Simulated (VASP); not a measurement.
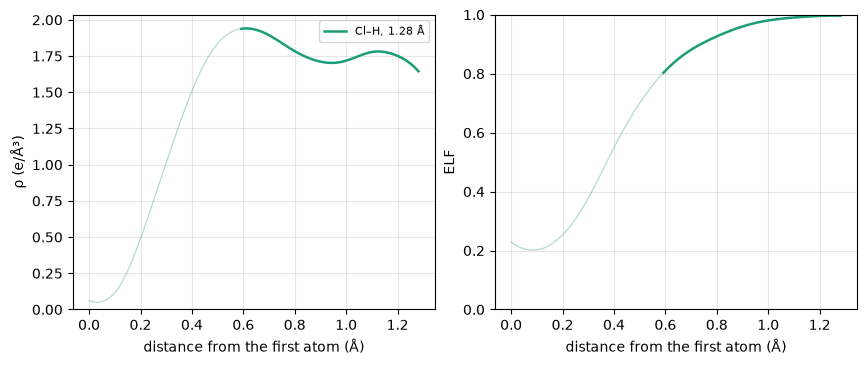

The picture shows: HCl. Valence electron density and ELF along straight lines between neighbouring atoms. Thin, pale parts lie inside the atomic spheres.

Space group Imm2; a structure from a database of computed crystals, not necessarily the ambient phase.

These are results of Kohn-Sham DFT of a periodic cell, PBEsol, VASP PAW PBE potentials, recommended (VASP), not measurements.

In a PAW calculation such maps are meaningful between the atoms, not at the nuclei.

> What kind of bonding do the profiles show?

Cl–H (1.28 Å): ρ at the midpoint is about 1.9 e/Å³; the ELF climbs to about 1 towards the hydrogen, as it does in any bond to H; an ordinary covalent bond to hydrogen.

Run time: the PBEsol single point behind this (2 atoms in its input) took 23 s of wall time on one MPI rank of Intel Xeon Platinum 8488C (Sapphire Rapids). The host was shared with other jobs, which can slow a run.
